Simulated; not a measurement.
# MnPd: single-point calculation

System: MnPd (P4/mmm, 4 atoms in the cell).
Method: DFT PBE, scalar-relativistic, plane waves, PAW, spin-polarised.

The structure derives from an entry of the Crystallography Open Database. It belongs to a series of runs on one base structure; here: antiferromagnetic, doubled cell, propagation vector (0, 1/2, 0). Figures and captions count atoms from 1; the log counts them from 0 in places.

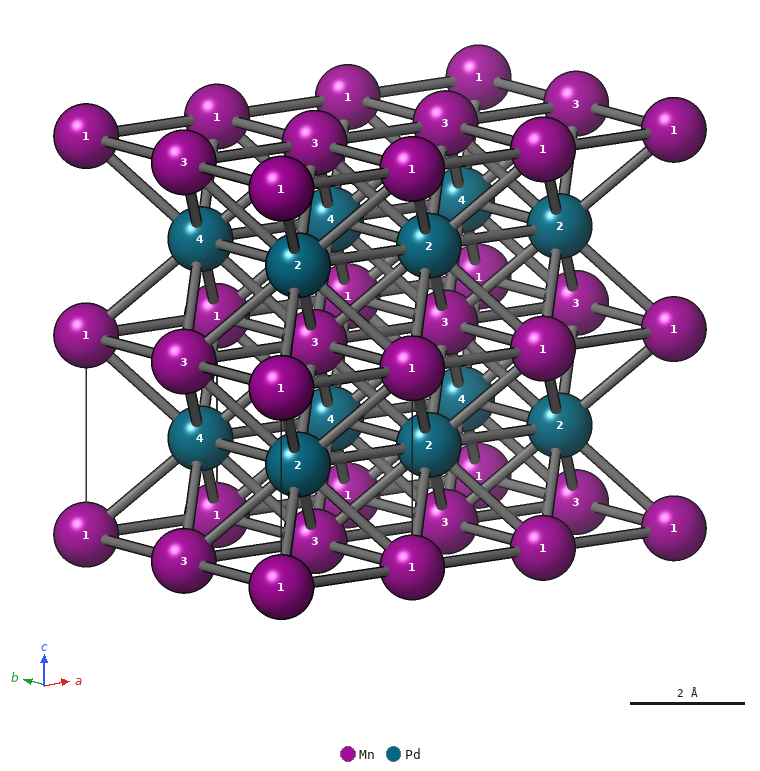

*The input geometry (ball-and-stick view of the cell of the calculation, repeated 3 × 1 × 2, seen at an oblique angle; atoms are numbered from 1 in the order of the input).*

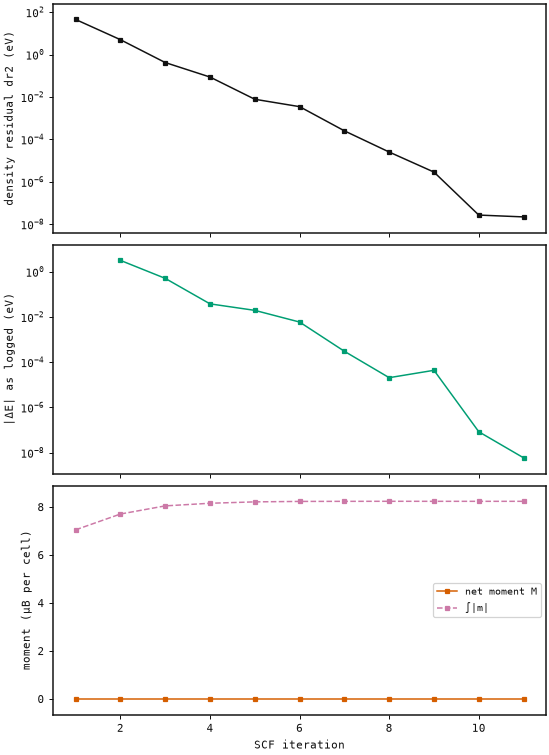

*Convergence of the self-consistent field: density residual dr2, size of the energy change and magnetic moment against the SCF iteration.*

The residual falls at every step. The net moment stays at 0.0 μB per cell.

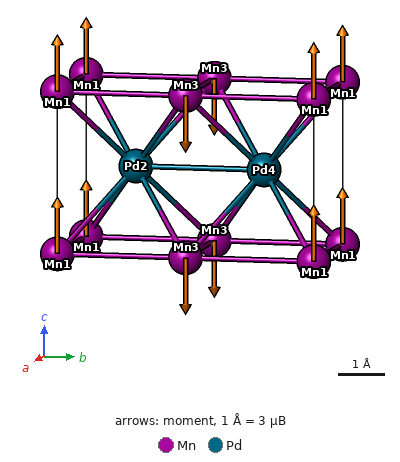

*Magnetic moments of the sites as orange arrows (ball-and-stick view of the cell of the calculation, seen slightly off an axis; atoms are numbered from 1 in the order of the input); small moments hardly show. The run is collinear, so the axis drawn is arbitrary.*

Site moments: Mn1 (3.84 μB); Mn3 (−3.84 μB). They are counted near the atoms and needn't add up to the moment of the cell.

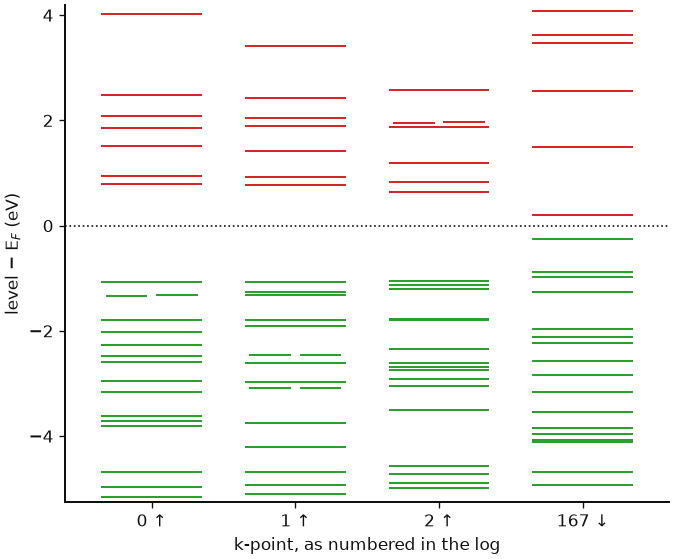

*Kohn–Sham levels near the Fermi level (dotted) at the few k-points that the log prints; levels within 0.02 eV of each other stand side by side.*

The system is metallic on the full mesh.

The input that produced these results follows, with the program's output.

**Input file**
```yaml
crystal:
  lattice:
    - [2.8769997588, 0.0, 0.0]
    - [0.0, 5.7539995176, 0.0]
    - [0.0, 0.0, 3.5849996993]
  atoms:
    - { symbol: Mn, position: [0.0, 0.0, 0.0], spin: 3.5 }
    - { symbol: Pd, position: [0.5, 0.25, 0.5] }
    - { symbol: Mn, position: [0.0, 0.5, 0.0], spin: -3.5 }
    - { symbol: Pd, position: [0.5, 0.75, 0.5] }
basis:
  ecutwfc: 420
  ecutrho_ratio: 4
kpoints:
  mp_grid: { grid: [12, 6, 10] }
hamiltonian:
  xc: pbe
scf:
  occupations: { method: gaussian, width: 0.05 }
output:
  forces: true
  stress: true
  eigenvalues: true
  populations: true
magnetization:
  spin_polarized: true
```

Command:
```bash
dft run input.yaml --threads 4 --pin off --max-ram 9216MiB --backend cpu --events-out ev --progress --plain --runs-dir out
```

**Log**
```
Engine: dft, x86_64-unknown-linux-gnu
Pseudopotentials: kind: paw
Pseudopotential: Mn, paw, valence charge 15, recommended cutoff 420 eV (normal), Mn.paw
Pseudopotential: Pd, paw, valence charge 18, recommended cutoff 420 eV (normal), Pd.paw
Functional definition: PBE
  parameter kappa = 0.804
  parameter beta = 0.06672455060314922
  exchange = pbe_x(kappa = kappa, mu = beta*pi^2/3)
  correlation = pbe_c(beta = beta)
Crystal: 4 atoms, lattice volume = 59.347 Å³
Basis set: ecut = 420 eV, 1157 PW (Γ), exchange–correlation on 40×80×48 points (8 copies of the dense FFT grid, shifted against one another)
Bands: 44, of which v1, the nominal top of the filled ones, is band 33 counted from 1 (32 counted from 0)
Symmetry: 8 space group operations
Space group: Pmmm (ITA 47), of the structure as read, at distance tolerance 3.9e-5 Å
Magnetic group: BNS 47.254 (UNI 352), of the structure as read, at distance tolerance 3.9e-5 Å
k-points: 168 of 720
Non-local potential: Mn, projectors of the file, l = 0: 3, l = 1: 2, l = 2: 3, l = 3: 1
Non-local potential: Pd, projectors of the file, l = 0: 2, l = 1: 2, l = 2: 2, l = 3: 1
PAW form: soft (Blöchl's): semilocal exchange-correlation on the pseudo side does not see the compensation charge
PAW one-centre angular grid: Mn, 590 points (default); XC on 64 Gauss nodes
PAW one-centre angular grid: Pd, 590 points (default); XC on 64 Gauss nodes
Initial density: superposition of atomic densities (chi_scale 0.1, normalization cell)
Starting moments: Σ|m| = 7 μB on 2 of 4 sites
Starting magnetic order: antiferromagnet; a translation exchanges its spin sublattices: spin-degenerate at every k-point
Initial wavefunctions: pseudopotential atomic-orbital guess
Functional: x = pbe(κ = 0.804, μ = 0.2195149727645171), c = pbe(β = 0.06672455060314922)
SCF iter   1: F=—  HF=-21747.986690 eV  |F-HF|=—  |Δ(HF+E_count)|=         —  Δρ=1.16e-1 (↑1.16e-1 ↓1.16e-1)  dr2=4.54e1  dr2_m=1.64e-1  M=0.000 μB ∫|m|=7.042 μB  β_m=0.30  ethr=3.10e-3  ⟨swp⟩=5.4  Hψ=23887  notcnv=0  defer=90
Mixer restart at iter 1: flushing history
preconditioner: auto → Kerker (q_TF=auto, 2.777 Å⁻¹)  [metal: Δε(μ)=0.002 eV  Ē_g=6.996 eV  σ=0.050 eV  W_gap=0.03  n_scr=16 (ndim 8)  ℏωp=28.1 eV  f_vac=0.000  D(μ)=1.86/eV (n_scr^D=12)]
spin=Collinear: Kerker preconditioning applied to the charge; magnetization (m = ρ↑ − ρ↓) channel mixes plain (no charge-response kernel on spin).
SCF iter   2: F=—  HF=-21744.803153 eV  |F-HF|=—  |Δ(HF+E_count)|=    3.18e0  Δρ=4.58e-2 (↑4.58e-2 ↓4.58e-2)  dr2=5.05e0  dr2_m=3.84e-1  M=0.000 μB ∫|m|=7.700 μB  β_m=0.37  ethr=3.10e-3  ⟨swp⟩=2.9  Hψ=14614  notcnv=0  defer=700
SCF iter   3: F=—  HF=-21744.292887 eV  |F-HF|=—  |Δ(HF+E_count)|=   5.10e-1  Δρ=2.77e-2 (↑2.77e-2 ↓2.77e-2)  dr2=4.22e-1  dr2_m=3.08e-1  M=0.000 μB ∫|m|=8.040 μB  β_m=0.64  ethr=3.10e-3  ⟨swp⟩=2.2  Hψ=11633  notcnv=0  defer=704
SCF iter   4: F=—  HF=-21744.254917 eV  |F-HF|=—  |Δ(HF+E_count)|=   3.80e-2  Δρ=8.26e-3 (↑8.26e-3 ↓8.26e-3)  dr2=8.74e-2  dr2_m=1.43e-3  M=0.000 μB ∫|m|=8.149 μB  β_m=0.58  ethr=6.40e-4  ⟨swp⟩=2.6  Hψ=13326  notcnv=0  defer=702
SCF iter   5: F=—  HF=-21744.235358 eV  |F-HF|=—  |Δ(HF+E_count)|=   1.96e-2  Δρ=2.38e-3 (↑2.38e-3 ↓2.38e-3)  dr2=7.83e-3  dr2_m=4.97e-4  M=0.000 μB ∫|m|=8.207 μB  β_m=0.79  ethr=1.32e-4  ⟨swp⟩=2.3  Hψ=13606  notcnv=0  defer=678
SCF iter   6: F=—  HF=-21744.241332 eV  |F-HF|=—  |Δ(HF+E_count)|=   5.97e-3  Δρ=1.15e-3 (↑1.15e-3 ↓1.15e-3)  dr2=3.51e-3  dr2_m=5.06e-5  M=0.000 μB ∫|m|=8.226 μB  β_m=0.89  ethr=1.19e-5  ⟨swp⟩=2.2  Hψ=10404  notcnv=0  defer=678
SCF iter   7: F=—  HF=-21744.241636 eV  |F-HF|=—  |Δ(HF+E_count)|=   3.04e-4  Δρ=3.64e-4 (↑3.64e-4 ↓3.64e-4)  dr2=2.54e-4  dr2_m=2.94e-5  M=0.000 μB ∫|m|=8.229 μB  β_m=0.90  ethr=5.32e-6  ⟨swp⟩=2.0  Hψ=8368  notcnv=0  defer=678
SCF iter   8: F=—  HF=-21744.241616 eV  |F-HF|=—  |Δ(HF+E_count)|=   2.07e-5  Δρ=1.53e-4 (↑1.53e-4 ↓1.53e-4)  dr2=2.54e-5  dr2_m=7.41e-6  M=0.000 μB ∫|m|=8.231 μB  β_m=0.95  ethr=3.84e-7  ⟨swp⟩=2.0  Hψ=9014  notcnv=0  defer=678
SCF iter   9: F=—  HF=-21744.241572 eV  |F-HF|=—  |Δ(HF+E_count)|=   4.39e-5  Δρ=3.13e-5 (↑3.13e-5 ↓3.13e-5)  dr2=2.88e-6  dr2_m=5.48e-8  M=0.000 μB ∫|m|=8.230 μB  β_m=0.97  ethr=3.85e-8  ⟨swp⟩=2.5  Hψ=10536  notcnv=0  defer=678
SCF iter  10: F=—  HF=-21744.241572 eV  |F-HF|=—  |Δ(HF+E_count)|=   8.42e-8  Δρ=4.61e-6 (↑4.61e-6 ↓4.61e-6)  dr2=2.71e-8  dr2_m=4.44e-9  M=0.000 μB ∫|m|=8.230 μB  β_m=0.99  ethr=4.36e-9  ⟨swp⟩=2.0  Hψ=9618  notcnv=0  defer=678
SCF iter  11: F=-21744.241572 eV  HF=-21744.241572 eV  |F-HF|=1.85e-8  |Δ(HF+E_count)|=   5.92e-9  Δρ=2.86e-6 (↑2.86e-6 ↓2.86e-6)  dr2=2.22e-8  dr2_m=5.77e-11  M=0.000 μB ∫|m|=8.230 μB  ethr=4.11e-11  ⟨swp⟩=7.8  Hψ=28848  notcnv=0
SCF 1 converged in 11 iterations: F = -21744.241572 eV  dr2 = 2.22e-8
  greatest PAW one-centre occupation: 1.002 electrons in one spin orbital (limit 2), on the Mn atom at site 2 (counted from 0), in its partial waves of l = 1
SCF converged after 11 iterations
Magnetization: 0.0000 μB (33.0000 up, 33.0000 down)
Absolute magnetization: 8.2489 μB (∫|ρ↑−ρ↓|, with the PAW one-centre terms)
Spin contamination: 4.2977 ħ² per cell (⟨S²⟩ above its minimum at these occupations)
Per-site moments (μB) at R_I (Å): [(3.839656580267332, 1.1184471415539647), (7.637746915214855e-17, 1.1184471415539647), (-3.839656580267332, 1.1184471415539647), (-6.438969788922294e-17, 1.1184471415539647)]
Free energy (F): -21744.241572 eV
Harris-Foulkes:  -21744.241572 eV  (|F-HF|=1.85e-8)
Internal energy: -21744.238783 eV  (E = F + TS)
E sigma→0 (E₀):  -21744.240177 eV
Entropy (-TS):   -0.002788 eV (-0.697 meV/atom)
Fermi energy:    17.447114 eV
--- Per-component energies (eV) ---
  E_band       = -784.478422
  E_kinetic    = 1628.460841
  E_local      = -7386.740942  (includes V_loc(G=0)·N_el)
  E_nonlocal   = 928.056531
  E_hartree    = 3011.673220
  E_xc         = -562.675170
  E_vxc        = -711.455158  (∫ρ·V_xc dr)
  E_paw        = -10107.236229  (= ΣΔE_a)
  E_vpaw       = -1266.143312  (= ΣTr[D̂ρ^β])
  E_aug_tail   = 0.000389  (compensation charges beyond the density's cutoff)
  E_ewald      = -9255.777424
  E_smearing   = -0.002788  (= −TS)
  E_closure    = 0.000000  (closes the sum)
  Σ components = -21744.241572   (vs F -21744.241572, Δ=0.00e0)
--- Forces (eV/Å), atoms counted from 1 ---
  atom   1  Mn    -0.00000000     0.00000000     0.00000000
  atom   2  Pd     0.00000000    -0.00000000     0.00000000
  atom   3  Mn     0.00000000     0.00000000     0.00000000
  atom   4  Pd    -0.00000000     0.00000000     0.00000000
  max |Σ_I F_I| component: 1.58e-29 eV/Å
--- Stress (GPa, compression-positive) ---
        2.904091       0.000000       0.000000
        0.000000      -1.875830       0.000000
        0.000000       0.000000       0.340157
  P = ⅓ Tr σ = 0.4561 GPa (4.561 kbar)
--- Band table (eV; the first three rows and the last of 336) ---
  k-point 0 ↑: bands = ["-67.2063", "-67.1961", "-63.7323", "-59.5662", "-32.9833", "-32.9763", "-32.9485", "-32.8520", "-32.8508", "-32.8313", "-32.5228", "-32.4076", "-32.4029", "-28.4494", "-28.3338", "-28.3147", "9.6929", "12.2984", "12.4864", "12.7673", "13.6472", "13.7358", "13.8240", "14.2876", "14.4857", "14.8646", "14.9782", "15.1758", "15.4320", "15.6518", "16.1105", "16.1229", "16.3694", "18.2416", "18.3967", "18.9603", "19.3122", "19.5294", "19.9275", "21.4705", "27.9977", "28.0022", "28.4854", "29.2840"]
  k-point 1 ↑: bands = ["-67.2063", "-67.1961", "-63.7323", "-59.5662", "-32.9857", "-32.9747", "-32.9524", "-32.8506", "-32.8500", "-32.8312", "-32.5212", "-32.4082", "-32.4036", "-28.4492", "-28.3345", "-28.3147", "9.8292", "12.3498", "12.5173", "12.7693", "13.2407", "13.7033", "14.3554", "14.3583", "14.4697", "14.8427", "14.9944", "14.9962", "15.5304", "15.6596", "16.1360", "16.1817", "16.3843", "18.2163", "18.3711", "18.8702", "19.3351", "19.4914", "19.8731", "20.8671", "27.8507", "27.9531", "28.2741", "28.3007"]
  k-point 2 ↑: bands = ["-67.2061", "-67.1960", "-63.7323", "-59.5662", "-32.9899", "-32.9727", "-32.9622", "-32.8477", "-32.8474", "-32.8311", "-32.5170", "-32.4097", "-32.4055", "-28.4484", "-28.3364", "-28.3149", "10.2265", "12.4579", "12.5588", "12.7332", "12.8837", "13.9354", "14.3985", "14.5279", "14.7130", "14.7648", "14.8372", "15.1054", "15.6513", "15.6757", "16.2443", "16.3128", "16.3867", "18.0906", "18.2762", "18.6396", "19.3305", "19.4000", "19.4194", "20.0293", "26.1444", "26.3740", "29.0409", "29.0552"]
  k-point 167 ↓: bands = ["-67.1909", "-67.1909", "-63.7248", "-59.5577", "-32.9903", "-32.9750", "-32.9729", "-32.9540", "-32.8962", "-32.8954", "-32.5252", "-32.4701", "-32.4057", "-28.4414", "-28.4081", "-28.3316", "12.5106", "12.7639", "13.3336", "13.3643", "13.4837", "13.6052", "13.9058", "14.2800", "14.6111", "14.8660", "15.2104", "15.3395", "15.4770", "16.1775", "16.4727", "16.5745", "17.1950", "17.6409", "18.9487", "20.0102", "20.9146", "21.0666", "21.5207", "21.8981", "23.1493", "23.2316", "24.2781", "24.3950"]
--- Löwdin populations: 4 sites ---
  site symbol       q [e]    m [muB]
     0     Mn     14.9367     4.0794
     1     Pd     17.4038    -0.0000
     2     Mn     14.9367    -4.0794
     3     Pd     17.4038    -0.0000
  spilling = 0.019987 (of n_electrons = 66.000000)
```

**File populations.tsv**
```
# site	symbol	l	j	q_up	q_dn
# orbitals = lowdin
# n_electrons = 66.000000
# spilling = 0.019987
0	Mn	0_3S	-	0.999744	0.999787
0	Mn	0_4S	-	0.678940	0.612076
0	Mn	1_3P	-	2.999399	2.999360
0	Mn	2_3D	-	4.829967	0.817392
1	Pd	0_4S	-	0.998437	0.998437
1	Pd	1_4P	-	2.998177	2.998177
1	Pd	2_4D	-	4.705266	4.705266
2	Mn	0_3S	-	0.999787	0.999744
2	Mn	0_4S	-	0.612076	0.678940
2	Mn	1_3P	-	2.999360	2.999399
2	Mn	2_3D	-	0.817392	4.829967
3	Pd	0_4S	-	0.998437	0.998437
3	Pd	1_4P	-	2.998177	2.998177
3	Pd	2_4D	-	4.705266	4.705266
```

**Key numbers**

- outcome: converged
- space group (tolerance 0.01 Å): P4/mmm (123)
- electrons treated: 66
- free energy: −21744.2416 eV
- Fermi energy: 17.447 eV
- gap on the k-point mesh: none (metallic)
- net moment of the cell: 0.00 μB
- integrated absolute moment: 8.25 μB
- pressure: 0.46 GPa
- largest force (length of the vector): under 0.001 eV/Å
- hardware: 4 threads of AMD EPYC (Zen 3), 32 GiB of memory available, shared host
- wall time: 11 s (CPU time 40 s)
- peak memory: 0.89 GiB
